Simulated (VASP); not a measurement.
# Nb: cell size against the level of theory, part 2 of 3

How close do the usual functionals, with and without dispersion, come to the cell of Nb? LASPH is on for some levels and off for others; the table marks which. The start is a cell from a database of measured crystal structures.

VASP 6.6.1, plane waves and PAW; the level of theory is named at each step.

Still holding for the runs below: This run has no spin polarisation. Its electron count is odd, so without a moment it is a metal by construction. The k-mesh is coarse for a metal.

So far, final volume (Å³): step 2 (relaxation, level LDA) 17.1.

### 3. Relaxation with PBEsol

This step: PBEsol; plane waves and PAW (Nb_sv) (VASP 6.6.1).

PBEsol restores the gradient expansion of exchange and is tuned for the cells of solids.

File INCAR:

```
SYSTEM = Nb
PREC = Accurate
ENCUT = 520
EDIFF = 1E-06
NELM = 100
ISMEAR = -1
SIGMA = 0.05
LREAL = .FALSE.
ALGO = Normal
GGA = PS
NBANDS = 12
LORBIT = 11
LWAVE = .FALSE.
LCHARG = .FALSE.
KPAR = 2
IBRION = 2
NSW = 60
ISIF = 3
EDIFFG = -0.01
```

File POSCAR:

```
Nb
1.0
   -1.6506050000      1.6506050000      1.6506050000
    1.6506050000     -1.6506050000      1.6506050000
    1.6506050000      1.6506050000     -1.6506050000
Nb
1
Direct
    0.0000000000      0.0000000000      0.0000000000
```

File KPOINTS:

```
Automatic mesh
0
Gamma
9 9 9
0 0 0
```

Potentials, in the order of the species: Nb_sv (PBE family, release 64).

Command:

```sh
$ mpirun -np 2 vasp_std
```

What it wrote:

```text
[banner, memory and clock lines left out]
running    2 mpi-ranks, on    1 nodes
 distrk:  each k-point on    1 cores,    2 groups
 distr:  one band on    1 cores,    1 groups

 POSCAR found type information on POSCAR Nb
 POSCAR found :  1 types and       1 ions
 [... a notice as in an earlier step ...]

 LDA part: xc-table for (Slater+PW92), standard interpolation
 POSCAR, INCAR and KPOINTS ok, starting setup
 FFT: planning ... GRIDC
 FFT: planning ... GRID_SOFT
 FFT: planning ... GRID
 WAVECAR not read
 entering main loop
       N       E                     dE             d eps       ncg     rms          rms(c)
DAV:   1     0.117884596049E+03    0.11788E+03   -0.73184E+03   840   0.109E+03
DAV:   2    -0.642969745712E+01   -0.12431E+03   -0.11975E+03   904   0.388E+02
DAV:   3    -0.111197821763E+02   -0.46901E+01   -0.44175E+01  1188   0.664E+01
DAV:   4    -0.114442989615E+02   -0.32452E+00   -0.32252E+00  1244   0.158E+01
DAV:   5    -0.114516570170E+02   -0.73581E-02   -0.73571E-02  1152   0.209E+00    0.736E+00
DAV:   6    -0.110134289248E+02    0.43823E+00   -0.65276E-01  1360   0.100E+01    0.256E+00
DAV:   7    -0.109563272649E+02    0.57102E-01   -0.19553E-01  1368   0.544E+00    0.961E-01
DAV:   8    -0.109600955014E+02   -0.37682E-02   -0.12027E-02  1016   0.142E+00    0.559E-02
DAV:   9    -0.109601590956E+02   -0.63594E-04   -0.93685E-04  1416   0.321E-01    0.373E-02
DAV:  10    -0.109601737102E+02   -0.14615E-04   -0.16601E-05  1016   0.517E-02    0.120E-02
DAV:  11    -0.109601701533E+02    0.35569E-05   -0.45670E-06  1080   0.362E-02    0.258E-03
DAV:  12    -0.109601700294E+02    0.12383E-06   -0.22511E-07   584   0.652E-03
   1 F= -.10960170E+02 E0= -.10954237E+02  d E =-.109602E+02
 curvature:   0.00 expect dE= 0.000E+00 dE for cont linesearch  0.000E+00
 trial: gam= 0.00000 g(F)=  0.516E-62 g(S)=  0.501E-01 ort = 0.000E+00 (trialstep = 0.100E+01)
 search vector abs. value=  0.501E-01
 bond charge predicted
       N       E                     dE             d eps       ncg     rms          rms(c)
DAV:   1    -0.119530571690E+02   -0.99289E+00   -0.28793E+01  1148   0.773E+01    0.880E+00
DAV:   2    -0.110311588001E+02    0.92190E+00   -0.20050E+00  1164   0.190E+01    0.255E+00
DAV:   3    -0.108971094990E+02    0.13405E+00   -0.81932E-01  1428   0.953E+00    0.174E+00
DAV:   4    -0.109191138904E+02   -0.22004E-01   -0.26671E-02  1148   0.178E+00    0.734E-01
DAV:   5    -0.109371785876E+02   -0.18065E-01   -0.65076E-02  1360   0.185E+00    0.340E-01
DAV:   6    -0.109361122160E+02    0.10664E-02   -0.20257E-03  1092   0.509E-01    0.594E-02
DAV:   7    -0.109360999175E+02    0.12299E-04   -0.93030E-04  1352   0.215E-01    0.207E-02
DAV:   8    -0.109360990500E+02    0.86751E-06   -0.12176E-05   956   0.346E-02    0.115E-02
DAV:   9    -0.109360976948E+02    0.13552E-05   -0.29104E-06  1012   0.216E-02    0.181E-03
DAV:  10    -0.109360978101E+02   -0.11524E-06   -0.48559E-07   560   0.683E-03
   2 F= -.10936098E+02 E0= -.10931707E+02  d E =0.240722E-01
[...]
3 F= -.10969096E+02 E0= -.10963547E+02  d E =-.892625E-02
 curvature:  -0.16 expect dE=-0.310E-05 dE for cont linesearch -0.310E-05
 ZBRENT: interpolating
 opt :   0.3525  next Energy=   -10.969099 (dE=-0.893E-02)
 bond charge predicted
       N       E                     dE             d eps       ncg     rms          rms(c)
DAV:   1    -0.109691477379E+02   -0.51817E-04   -0.13746E-03  1136   0.533E-01    0.573E-02
DAV:   2    -0.109691011596E+02    0.46578E-04   -0.10691E-04  1196   0.137E-01    0.167E-02
DAV:   3    -0.109690956056E+02    0.55541E-05   -0.38785E-05  1484   0.631E-02    0.104E-02
DAV:   4    -0.109690971208E+02   -0.15152E-05   -0.82643E-07   780   0.101E-02    0.482E-03
DAV:   5    -0.109690988326E+02   -0.17119E-05   -0.24639E-06  1052   0.136E-02    0.268E-03
DAV:   6    -0.109690988831E+02   -0.50442E-07   -0.20586E-07   440   0.371E-03
   4 F= -.10969099E+02 E0= -.10963559E+02  d E =-.892885E-02
 curvature:  -0.16 expect dE=-0.772E-08 dE for cont linesearch -0.772E-08
 trial: gam= 0.00000 g(F)=  0.806E-64 g(S)=  0.484E-07 ort =-0.492E-04 (trialstep = 0.871E+00)
 search vector abs. value=  0.485E-07
 reached required accuracy - stopping structural energy minimisation
```

Run time: 15 s. Hardware: 2 MPI ranks of AMD EPYC 7R43, shared host; peak memory 0.23 GiB.

From OUTCAR (step 3):

```text
The static configuration has the point symmetry O_h .

 Found     35 irreducible k-points:

   NELECT =      13.0000    total number of electrons

 E-fermi :  11.4994

 k-point     1 :       0.0000    0.0000    0.0000
  band No.  band energies     occupation
      1     -42.7374      2.00000
      2     -17.9815      2.00000
      3     -17.9815      2.00000
      4     -17.9815      2.00000
      5       5.4609      2.00000
      6      11.8481      0.00187
      7      11.8481      0.00187
      8      11.8481      0.00187
      9      14.8621      0.00000
     10      14.8621      0.00000
    ...

 k-point     2 :       0.1111    0.0000    0.0000
  band No.  band energies     occupation
    ...
      2     -18.1720      2.00000
      3     -18.0391      2.00000
      4     -17.9834      2.00000
      5       5.9757      2.00000
      6      11.5339      0.66776
      7      11.7474      0.01392
      8      12.3544      0.00000
      9      14.4475      0.00000
     10      14.8673      0.00000
     11      26.1821      0.00000
    ...

  Total        0.0005782      0.0005782      0.0005782      0.0000000      0.0000000     -0.0000000
  in kB        0.0530729      0.0530729      0.0530729      0.0000000      0.0000000     -0.0000000
  external PRESSURE =       0.0530729 kB  Pullay stress =       0.0000000 kB

  energy-cutoff  :      520.00
  volume of cell :       17.45
      direct lattice vectors                 reciprocal lattice vectors
    -1.634084727  1.634084727  1.634084727     0.000000000  0.305981686  0.305981686
     1.634084727 -1.634084727  1.634084727     0.305981686  0.000000000  0.305981686
     1.634084727  1.634084727 -1.634084727     0.305981686  0.305981686  0.000000000

 POSITION                                       TOTAL-FORCE (eV/Angst)
 -----------------------------------------------------------------------------------
      0.00000      0.00000     -0.00000        -0.000000     -0.000000     -0.000000
 -----------------------------------------------------------------------------------
    total drift:                               -0.000000     -0.000000      0.000000

  FREE ENERGIE OF THE ION-ELECTRON SYSTEM (eV)
  ---------------------------------------------------
  free  energy   TOTEN  =       -10.9690988831 eV

  energy  without entropy=      -10.9580187906  energy(sigma->0) =      -10.96355884

 total charge
# of ion       s       p       d       tot
------------------------------------------
    1        2.227   5.998   2.545  10.770

[... 8 parts as in an earlier step ...]

[... 5 further parts left out ...]
```

The PAW data sets were made with PBE, which is usual practice but a small mismatch for other functionals.

Step by step:

```csv
step,energy less that of the first step (eV),largest force (eV/Å),pressure (GPa),volume (Å³)
1,0.0000,0.0000,-5.24,17.99
2,0.0241,0.0000,11.60,16.50
3,-0.0089,0.0000,-0.10,17.46
4,-0.0089,0.0000,0.01,17.45
```

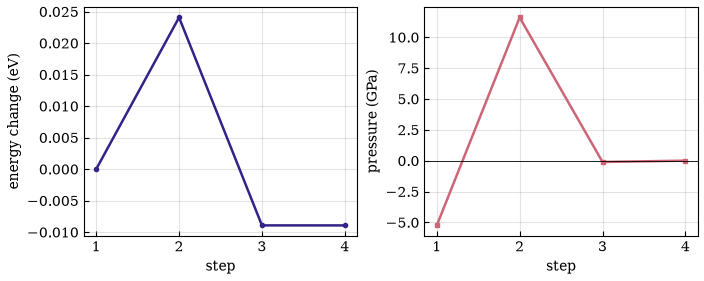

Energy and pressure along the relaxation.

```csv
"conventional cell, symmetrised",before,after,change
a (Å),3.301,3.268,-1.0 %
b (Å),3.301,3.268,-1.0 %
c (Å),3.301,3.268,-1.0 %
volume (Å³/atom),17.99,17.45,-3.0 %
```

The relaxed structure:

```
Nb
1.0
    -1.63408    1.63408    1.63408
     1.63408   -1.63408    1.63408
     1.63408    1.63408   -1.63408
Nb
1
Direct
  0.00000 0.00000 0.00000
```

Numbers from this step:

| Property | Result |
| --- | --- |
| free energy (TOTEN) | -10.97 eV |
| energy at zero smearing | -10.96 eV |
| Fermi energy | 11.50 eV |
| pressure | 0.005307 GPa |

It ends at 17.45 Å³/atom, -3.0 % from the start, with 0.01 GPa left. The conventional cell has a = 3.268 Å.

### 4. Relaxation with PBE

This step: PBE; plane waves and PAW (Nb_sv) (VASP 6.6.1).

PBE, the usual starting point, adds the gradient of the density.

Edit INCAR of step 3 so:

```diff
@@ -9,3 +9,3 @@
 ALGO = Normal
-GGA = PS
+GGA = PE
 NBANDS = 12
```

POSCAR is that of step 3.

KPOINTS is that of step 3.

Command:

```sh
$ mpirun -np 2 vasp_std
```

What it wrote:

```text
[banner, memory and clock lines left out]
running    2 mpi-ranks, on    1 nodes
[...]
LDA part: xc-table for (Slater+PW92), standard interpolation
 POSCAR, INCAR and KPOINTS ok, starting setup
[...]
entering main loop
       N       E                     dE             d eps       ncg     rms          rms(c)
DAV:   1     0.119060032027E+03    0.11906E+03   -0.73285E+03   840   0.109E+03
DAV:   2    -0.559481875623E+01   -0.12465E+03   -0.12006E+03   904   0.388E+02
DAV:   3    -0.103140613492E+02   -0.47192E+01   -0.44398E+01  1192   0.666E+01
DAV:   4    -0.106383035379E+02   -0.32424E+00   -0.32240E+00  1240   0.159E+01
[...]
DAV:  10    -0.102310719926E+02   -0.18023E-04   -0.23305E-05  1000   0.650E-02    0.139E-02
DAV:  11    -0.102310652861E+02    0.67065E-05   -0.49883E-06  1072   0.386E-02    0.251E-03
DAV:  12    -0.102310651018E+02    0.18434E-06   -0.12735E-07   608   0.452E-03
   1 F= -.10231065E+02 E0= -.10225114E+02  d E =-.102311E+02
[...]
DAV:   7    -0.102306261813E+02    0.16882E-05   -0.54051E-06  1264   0.208E-02    0.491E-03
DAV:   8    -0.102306264502E+02   -0.26888E-06   -0.25239E-07   556   0.575E-03
   2 F= -.10230626E+02 E0= -.10224582E+02  d E =0.438652E-03
 trial-energy change:    0.000439  1 .order    0.000436   -0.001114    0.001986
 step:   0.3593(harm=  0.3593)  dis= 0.00000  next Energy=   -10.231265 (dE=-0.200E-03)
[...]
N       E                     dE             d eps       ncg     rms          rms(c)
DAV:   1    -0.102404469290E+02   -0.98207E-02   -0.25633E-01  1120   0.726E+00    0.764E-01
DAV:   2    -0.102319070654E+02    0.85399E-02   -0.19856E-02  1208   0.185E+00    0.231E-01
DAV:   3    -0.102308738308E+02    0.10332E-02   -0.71837E-03  1496   0.854E-01    0.136E-01
DAV:   4    -0.102310667470E+02   -0.19292E-03   -0.16577E-04  1120   0.137E-01    0.678E-02
DAV:   5    -0.102312646598E+02   -0.19791E-03   -0.48479E-04  1392   0.149E-01    0.305E-02
DAV:   6    -0.102312637576E+02    0.90220E-06   -0.14099E-05   964   0.450E-02    0.438E-03
DAV:   7    -0.102312637670E+02   -0.94262E-08   -0.30113E-06  1152   0.126E-02
   3 F= -.10231264E+02 E0= -.10225273E+02  d E =-.198665E-03
[...]
reached required accuracy - stopping structural energy minimisation
```

The job ended after 12 s (2 MPI ranks; peak memory 0.22 GiB).

Parts of OUTCAR (step 4):

```text
  Total       -0.0006239     -0.0006239     -0.0006239      0.0000000     -0.0000000      0.0000000
  in kB       -0.0553184     -0.0553184     -0.0553184      0.0000000     -0.0000000      0.0000000
  external PRESSURE =      -0.0553184 kB  Pullay stress =       0.0000000 kB

 POSITION                                       TOTAL-FORCE (eV/Angst)
 -----------------------------------------------------------------------------------
      0.00000      0.00000      0.00000         0.000000      0.000000      0.000000
 -----------------------------------------------------------------------------------
    total drift:                               -0.000000      0.000000      0.000000

  FREE ENERGIE OF THE ION-ELECTRON SYSTEM (eV)
  ---------------------------------------------------
  free  energy   TOTEN  =       -10.2312637670 eV

  energy  without entropy=      -10.2192829615  energy(sigma->0) =      -10.22527336

[... 2 parts as in an earlier step ...]

[... 2 further parts left out ...]
[key lines of the parts left out:]
E-fermi :  11.1395
```

The steps of the relaxation:

```csv
step,energy less that of the first step (eV),largest force (eV/Å),pressure (GPa),volume (Å³)
1,0.0000,0.0000,0.78,17.99
2,0.0004,0.0000,-1.38,18.22
3,-0.0002,0.0000,-0.01,18.07
```

```
conventional cell, symmetrised  before  after  change
                         a (Å)   3.301  3.306  +0.2 %
                         b (Å)   3.301  3.306  +0.2 %
                         c (Å)   3.301  3.306  +0.2 %
              volume (Å³/atom)   17.99  18.07  +0.5 %
```

Final coordinates:

```xyz
1
Lattice="-1.6531 1.6531 1.6531 1.6531 -1.6531 1.6531 1.6531 1.6531 -1.6531" Properties=species:S:1:pos:R:3 pbc="T T T"
Nb    0.0000    0.0000    0.0000
```

It ends at 18.07 Å³/atom, +0.5 % from the start, with -0.01 GPa left. The conventional cell has a = 3.306 Å.

### 5. Relaxation with r2SCAN

This step: r2SCAN; plane waves and PAW (Nb_sv) (VASP 6.6.1).

r2SCAN adds the kinetic-energy density, costs more than a GGA and is run with LASPH.

Edit INCAR of step 4 so:

```diff
@@ -9,3 +9,4 @@
 ALGO = Normal
-GGA = PE
+METAGGA = R2SCAN
+LASPH = .TRUE.
 NBANDS = 12
```

POSCAR is that of step 4.

KPOINTS is that of step 4.

Command:

```sh
$ mpirun -np 2 vasp_std
```

What it wrote:

```text
[banner, memory and clock lines left out]
running    2 mpi-ranks, on    1 nodes
[...]
[... a notice as in an earlier step ...]

 LDA part: xc-table for (None), standard interpolation
 POSCAR, INCAR and KPOINTS ok, starting setup
[...]
entering main loop
       N       E                     dE             d eps       ncg     rms          rms(c)
DAV:   1     0.103103085211E+03    0.10310E+03   -0.74739E+03   840   0.112E+03
DAV:   2    -0.258740023883E+02   -0.12898E+03   -0.12413E+03   908   0.401E+02
DAV:   3    -0.312934660320E+02   -0.54195E+01   -0.51388E+01  1272   0.706E+01
DAV:   4    -0.315826040669E+02   -0.28914E+00   -0.28640E+00  1196   0.150E+01
[...]
DAV:  10    -0.248577989662E+02    0.39662E-03   -0.14213E-03  1376   0.530E-01    0.283E-02
DAV:  11    -0.248577998439E+02   -0.87766E-06   -0.31000E-05  1280   0.545E-02    0.217E-02
DAV:  12    -0.248577996670E+02    0.17695E-06   -0.53016E-06  1332   0.278E-02
   1 F= -.24857800E+02 E0= -.24852136E+02  d E =-.248578E+02
[...]
DAV:   3    -0.248577630765E+02    0.98895E-04   -0.66379E-04  1484   0.272E-01    0.408E-02
DAV:   4    -0.248577784547E+02   -0.15378E-04   -0.13946E-05  1144   0.420E-02    0.195E-02
DAV:   5    -0.248577972518E+02   -0.18797E-04   -0.31340E-05  1312   0.364E-02    0.676E-03
DAV:   6    -0.248577976026E+02   -0.35076E-06   -0.18477E-06   828   0.155E-02
   2 F= -.24857798E+02 E0= -.24852127E+02  d E =0.206440E-05
 trial-energy change:    0.000002  1 .order    0.000014   -0.000041    0.000069
 step:   0.5365(harm=  0.3688)  dis= 0.00000  next Energy=   -24.857812 (dE=-0.128E-04)
[...]
N       E                     dE             d eps       ncg     rms          rms(c)
DAV:   1    -0.248579604462E+02   -0.16319E-03   -0.46940E-03  1008   0.102E+00    0.979E-02
DAV:   2    -0.248578328451E+02    0.12760E-03   -0.34158E-04  1180   0.254E-01    0.326E-02
DAV:   3    -0.248578114375E+02    0.21408E-04   -0.14129E-04  1492   0.125E-01    0.189E-02
DAV:   4    -0.248578125517E+02   -0.11142E-05   -0.28442E-06   968   0.190E-02    0.900E-03
DAV:   5    -0.248578133794E+02   -0.82778E-06   -0.70325E-06  1308   0.187E-02
   3 F= -.24857813E+02 E0= -.24852146E+02  d E =-.137125E-04
[...]
reached required accuracy - stopping structural energy minimisation
```

Run time: 55 s. Hardware: 2 MPI ranks; peak memory 0.23 GiB; 1.8 min of CPU time.

From OUTCAR (step 5):

```text
  Total        0.0047304      0.0047304      0.0047304      0.0000000      0.0000000      0.0000000
  in kB        0.4218758      0.4218758      0.4218758      0.0000000      0.0000000      0.0000000
  external PRESSURE =       0.4218758 kB  Pullay stress =       0.0000000 kB

 POSITION                                       TOTAL-FORCE (eV/Angst)
 -----------------------------------------------------------------------------------
     -0.00000      0.00000      0.00000         0.000000     -0.000000      0.000000
 -----------------------------------------------------------------------------------
    total drift:                               -0.000000      0.000000      0.000000

  FREE ENERGIE OF THE ION-ELECTRON SYSTEM (eV)
  ---------------------------------------------------
  free  energy   TOTEN  =       -24.8578133794 eV

  energy  without entropy=      -24.8464776581  energy(sigma->0) =      -24.85214552

[... 2 parts as in an earlier step ...]

[... 2 further parts left out ...]
[key lines of the parts left out:]
E-fermi :  11.1745
```

Little changed from the start: no atom moved by 0.005 Å and no cell edge by 0.1 %.

It ends at 17.96 Å³/atom, -0.1 % from the start, with 0.04 GPa left. The conventional cell has a = 3.300 Å.

### 6. Relaxation with PBE + D3(BJ)

This step: PBE with D3(BJ); plane waves and PAW (Nb_sv) (VASP 6.6.1).

A dispersion term adds the long-range attraction that semilocal functionals lack. D3 with Becke-Johnson damping keeps a finite attraction at short range.

Edit INCAR of step 5 so:

```diff
@@ -9,4 +9,4 @@
 ALGO = Normal
-METAGGA = R2SCAN
-LASPH = .TRUE.
+GGA = PE
+IVDW = 12
 NBANDS = 12
```

POSCAR is that of step 5.

KPOINTS is that of step 5.

Command:

```sh
$ mpirun -np 2 vasp_std
```

What it wrote:

```text
[... set-up lines as in an earlier step ...]
 entering main loop
       N       E                     dE             d eps       ncg     rms          rms(c)
[... 12 cycles as in an earlier step ...]
   1 F= -.10967763E+02 E0= -.10961811E+02  d E =-.109678E+02
[...]
2 F= -.10935833E+02 E0= -.10931757E+02  d E =0.319299E-01
[...]
3 F= -.10980024E+02 E0= -.10974545E+02  d E =-.122611E-01
[...]
4 F= -.10980029E+02 E0= -.10974562E+02  d E =-.122662E-01
[...]
reached required accuracy - stopping structural energy minimisation
```

Run time: 16 s. Hardware: 2 MPI ranks; peak memory 0.25 GiB.

Parts of OUTCAR (step 6):

```text
 Edisp (eV)   -0.76406

 Edisp (eV)   -0.76462

  Total       0.00013     0.00013     0.00013     0.00000    -0.00000     0.00000
  in kB       0.01226     0.01226     0.01226     0.00000    -0.00000     0.00000
  external pressure =        0.01 kB  Pullay stress =        0.00 kB

 POSITION                                       TOTAL-FORCE (eV/Angst)
 -----------------------------------------------------------------------------------
      0.00000      0.00000      0.00000        -0.000000      0.000000      0.000000
 -----------------------------------------------------------------------------------
    total drift:                               -0.000000      0.000000      0.000000

  FREE ENERGIE OF THE ION-ELECTRON SYSTEM (eV)
  ---------------------------------------------------
  free  energy   TOTEN  =       -10.9800287942 eV

  energy  without entropy=      -10.9690958934  energy(sigma->0) =      -10.97456234

[... 2 parts as in an earlier step ...]

[... 2 further parts left out ...]
[key lines of the parts left out:]
E-fermi :  11.7162
```

Dispersion corrections of this kind ignore metallic screening and tend to overbind metals.

It ends at 17.36 Å³/atom, -3.5 % from the start, with 0.00 GPa left. The conventional cell has a = 3.262 Å. Against plain PBE, the dispersion term moves a by -1.3 %.

(Continued in part 3 of 3.)

[Lines on the potential files, build, host, timing and source positions are cut from VASP's logs without a mark.]

[Logs are printed without paths, hosts, clocks, repeated set-up lines and the standing remarks that a program may print on its own settings, such as how far it seeks lower states.]

[Hosts, paths, dates, database ids (printed as entryN), source tags and the programs' standing remarks are cut or masked in the printed files.]

[A measured line is paired with the nearest computed mode of its activity, which favours agreement.]

[In band tables of VASP the shares of atoms and orbitals are scaled to a sum of 1 inside the atoms' spheres.]
